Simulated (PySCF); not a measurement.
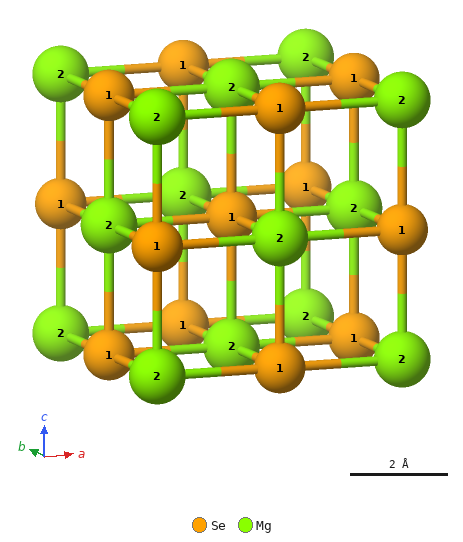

Figure 1. The input geometry (ball-and-stick view of the cell 4 times as large as that of the calculation, set on its symmetry axes, seen slightly off an axis; atoms are numbered from 1 in the order of the input). Near neighbours in the crystal (not all of them lie inside the picture): Se has 6 Mg at 2.73 Å; Mg has 6 Se at 2.73 Å.

# MgSe: G0W0 calculation

The run: G0W0 calculation of MgSe (2 atoms in the cell). Method and program: Kohn-Sham DFT of a periodic cell in Gaussian orbitals, PBE, TZVP-MOLOPT-SR/GTH-PBE, G0W0, no spin polarisation (PySCF 2.14.0).

The structure derives from an entry of the Crystallography Open Database.

The input
```python
import json
import numpy as np
from pyscf.pbc import gto, scf, dft, df

cell = gto.Cell()
cell.a = '''
  0.0000000000    2.7255000000    2.7255000000
  2.7255000000    0.0000000000    2.7255000000
  2.7255000000    2.7255000000    0.0000000000'''
cell.atom = '''
Se   2.7255000000    2.7255000000    2.7255000000
Mg   0.0000000000    0.0000000000    0.0000000000'''
cell.unit = 'A'
cell.basis = {'Mg': 'TZVP-MOLOPT-SR-GTH-q2', 'Se': 'TZVP-MOLOPT-SR-GTH-q6'}
cell.pseudo = {'Mg': 'GTH-PBE-q2', 'Se': 'GTH-PBE-q6'}
cell.ke_cutoff = 50  # hartree
cell.exp_to_discard = 0.02
cell.precision = 1e-08
cell.max_memory = 5040  # MB
cell.verbose = 4
cell.build()

res = {}
kpts = cell.make_kpts([2, 2, 2])
mf = dft.KRKS(cell, kpts, xc='pbe')
mf = mf.rs_density_fit()
mf.with_df._cderi = 'cderi.h5'  # three-centre integrals saved by an earlier run on this cell, basis and mesh
mf.grids = dft.gen_grid.UniformGrids(cell)
mf.conv_tol = 1e-08
mf.max_cycle = 60

mf.kernel()
res.update(converged=bool(mf.converged), e_tot=mf.e_tot, nelec=cell.nelectron, nao=cell.nao, mesh=list(map(int, cell.mesh)), a=cell.lattice_vectors().tolist(), coords=cell.atom_coords().tolist(),
           mo_energy=[np.real(x).tolist() for x in mf.mo_energy], mo_occ=[np.real(x).tolist() for x in mf.mo_occ])
import h5py
print('fit functions by k pair:', sorted({v['0'].shape[0] for v in h5py.File(mf.with_df._cderi)['j3c'].values()}))
res.update(kpts=cell.get_scaled_kpts(kpts).tolist())
res['parts'] = {k: float(np.real(v)) for k, v in mf.scf_summary.items() if np.isscalar(v)}
json.dump(res, open('results.json', 'w'))
if not mf.converged:
    raise SystemExit('SCF not converged')

print('levels (eV)')
for i, kp in enumerate(res['kpts'][:40]):
    print('k %7.4f %7.4f %7.4f  ' % tuple(kp), ' '.join('%.3f' % (x * 27.211386) for x in res['mo_energy'][i][:9]))

# Mulliken populations
dm, s = np.asarray(mf.make_rdm1()), np.asarray(mf.get_ovlp())
sites = cell.aoslice_by_atom()[:, 2:]
tot = np.einsum('kij,kji->i', dm, s).real / len(kpts)
res['mulliken'] = [cell.atom_charge(i) - tot[a0:a1].sum() for i, (a0, a1) in enumerate(sites)]
print('Mulliken charges', np.round(res['mulliken'], 5))

from pyscf.pbc.gw.krgw_ac import KRGWAC
gw = KRGWAC(mf)
gw.fc = True
orbs = list(range(1, 7))
gw.kernel(orbs=orbs)
res['orbs'] = orbs
res['qp'] = np.asarray(gw.mo_energy).real.tolist()
res['done'] = True
json.dump(res, open('results.json', 'w'))
```

Run as:
```bash
OMP_NUM_THREADS=4 python -u run.py > log
```

Log
```
Discarded 0 diffused primitive functions, 0 contracted functions

PySCF version 2.14.0

[INPUT] verbose = 4
[INPUT] num. atoms = 2
[INPUT] num. electrons = 8
[INPUT] charge = 0
[INPUT] spin (= nelec alpha-beta = 2S) = 0
[INPUT] symmetry False subgroup None
[INPUT] Mole.unit = A
[INPUT] Symbol           X                Y                Z      unit          X                Y                Z       unit  Magmom
[INPUT]  1 Se     2.725500000000   2.725500000000   2.725500000000 AA    5.150448552502   5.150448552502   5.150448552502 Bohr   0.0
[INPUT]  2 Mg     0.000000000000   0.000000000000   0.000000000000 AA    0.000000000000   0.000000000000   0.000000000000 Bohr   0.0

nuclear repulsion = -10.1713506146515
number of shells = 5
number of NR pGTOs = 52
number of NR cGTOs = 23
basis = {'Mg': 'TZVP-MOLOPT-SR-GTH-q2', 'Se': 'TZVP-MOLOPT-SR-GTH-q6'}
ecp = {}
lattice vectors  a1 [0.000000000, 5.150448553, 5.150448553]
                 a2 [5.150448553, 0.000000000, 5.150448553]
                 a3 [5.150448553, 5.150448553, 0.000000000]
dimension = 3
low_dim_ft_type = None
Cell volume = 273.253
exp_to_discard = 0.02
rcut = 34.20398463879967 (nimgs = [6 6 6])
precision = 1e-08
pseudo = {'Mg': 'GTH-PBE-q2', 'Se': 'GTH-PBE-q6'}
ke_cutoff = 50
    = [25 25 25] mesh (15625 PWs)

******** <class 'pyscf.pbc.dft.krks.KRKS'> ********
method = KRKS
initial guess = minao
damping factor = 0
level_shift factor = 0
DIIS = <class 'pyscf.scf.diis.CDIIS'>
diis_start_cycle = 1
diis_space = 8
diis_damp = 0
SCF conv_tol = 1e-08
SCF conv_tol_grad = None
SCF max_cycles = 60
direct_scf = True
direct_scf_tol = 1e-13

******** PBC SCF flags ********
N kpts = 8
Exchange divergence treatment (exxdiv) = ewald
    madelung (= occupied orbital energy shift) = 0.22254673682190618
    Total energy shift due to Ewald probe charge = -1/2 * Nelec*madelung = -0.890186947288
DF object = <pyscf.pbc.df.rsdf.RSGDF object>
XC functionals = pbe
small_rho_cutoff = 0
Uniform grid, mesh = [25 25 25]
Set gradient conv threshold to 0.0001

******** <class 'pyscf.pbc.df.rsdf_builder._RSNucBuilder'> ********
mesh = [11 11 11] (1331 PWs)
ke_cutoff = 9.301428398992767
omega = 0.38725803525414054
exclude_d_aux = False
exclude_dd_block = True
j2c_eig_always = False
has_long_range = True
nelec by numeric integration = 7.999999999999744
init E= -8.22834216287816
  HOMO = 0.145883774383  LUMO = 0.315172119368  gap/eV = 4.60657
nelec by numeric integration = 7.999999999999973
cycle= 1 E= -10.2775308217157  delta_E= -2.05  |g|= 0.937  |ddm|= 7.35
  HOMO = 0.259098376752  LUMO = 0.279813607281  gap/eV = 0.56369
nelec by numeric integration = 8.000000000000025
cycle= 2 E= -10.3087410339016  delta_E= -0.0312  |g|= 0.702  |ddm|= 4.51
  HOMO = 0.212151790539  LUMO = 0.27181688175  gap/eV = 1.62357
nelec by numeric integration = 8.000000000000012
cycle= 3 E= -10.3325560654073  delta_E= -0.0238  |g|= 0.0155  |ddm|= 1.62
  HOMO = 0.210373787966  LUMO = 0.267015186396  gap/eV = 1.54129
nelec by numeric integration = 8.000000000000018
cycle= 4 E= -10.3325733136926  delta_E= -1.72e-05  |g|= 0.00149  |ddm|= 0.124
  HOMO = 0.210407889279  LUMO = 0.267314518532  gap/eV = 1.54851
nelec by numeric integration = 8.000000000000016
cycle= 5 E= -10.3325734821017  delta_E= -1.68e-07  |g|= 4.15e-05  |ddm|= 0.00777
  HOMO = 0.210407297253  LUMO = 0.267306452484  gap/eV = 1.54830
nelec by numeric integration = 8.000000000000014
cycle= 6 E= -10.3325734822355  delta_E= -1.34e-10  |g|= 4.61e-07  |ddm|= 0.000244
  HOMO = 0.210407309671  LUMO = 0.267306564725  gap/eV = 1.54831
nelec by numeric integration = 8.000000000000014
Extra cycle  E= -10.3325734822355  delta_E= -1.42e-14  |g|= 2.05e-07  |ddm|= 3.09e-06
converged SCF energy = -10.3325734822355
fit functions by k pair: [154]
levels (eV)
k  0.0000  0.0000  0.0000   -7.185 5.725 5.725 5.725 8.191 17.120 17.120 17.120 18.719
k  0.0000  0.0000  0.5000   -5.979 0.605 5.192 5.192 9.568 11.748 11.748 14.527 19.362
k -0.0000  0.5000  0.0000   -5.979 0.605 5.192 5.192 9.568 11.748 11.748 14.527 19.362
k  0.0000  0.5000  0.5000   -5.618 1.298 3.858 3.858 7.274 14.949 17.825 18.149 18.149
k  0.5000 -0.0000 -0.0000   -5.979 0.605 5.192 5.192 9.568 11.748 11.748 14.527 19.362
k  0.5000  0.0000  0.5000   -5.618 1.298 3.858 3.858 7.274 14.949 17.825 18.149 18.149
k  0.5000  0.5000  0.0000   -5.618 1.298 3.858 3.858 7.274 14.949 17.825 18.149 18.149
k  0.5000  0.5000  0.5000   -5.979 0.605 5.192 5.192 9.568 11.748 11.748 14.527 19.362
Mulliken charges [-1.152  1.152]

******** <class 'pyscf.pbc.gw.krgw_ac.KRGWAC'> ********
method = KRGWAC
GW nocc = 4, nvir = 19, nkpts = 8
orbital list = [1, 2, 3, 4, 5, 6]
off-diagonal self-energy = False
GW density matrix = False
density-fitting for exchange = False
outcore for self-energy= False
finite size corrections = True
grids for finite size corrections = False
broadening parameter = 5.000e-03
number of grids = 100
analytic continuation method = pade
imaginary frequency cutoff = 5.0
Pade points = 18
Pade step ratio = 0.667
use perturbative linearized QP eqn = False
QPE max iter = 100
QPE tolerance = 1.0e-06

WARN: GW QP energies may not be sorted from min to max
```

Results in brief

- outcome: converged
- space group (tolerance 0.01 Å): Fm-3m (225)
- electrons treated: 8
- free energy: −281.1636 eV
- total energy: −281.1636 eV
- quasiparticle gap: 2.60 eV
- Fermi energy of the self-consistent step: 5.725 eV
- gap on the k-point mesh: 1.55 eV
- hardware: 4 threads of Arm Neoverse V2, 24 GiB of memory available, shared host
- wall time: 31 s (CPU time 72 s)
- peak memory: 0.32 GiB

Notes

Notes on the run: GW QP energies may not be sorted from min to max. Points of doubt noted for this run: coarse mesh; small mesh and basis. The k-point mesh is coarse for a cell of this size, so the results may not be converged.
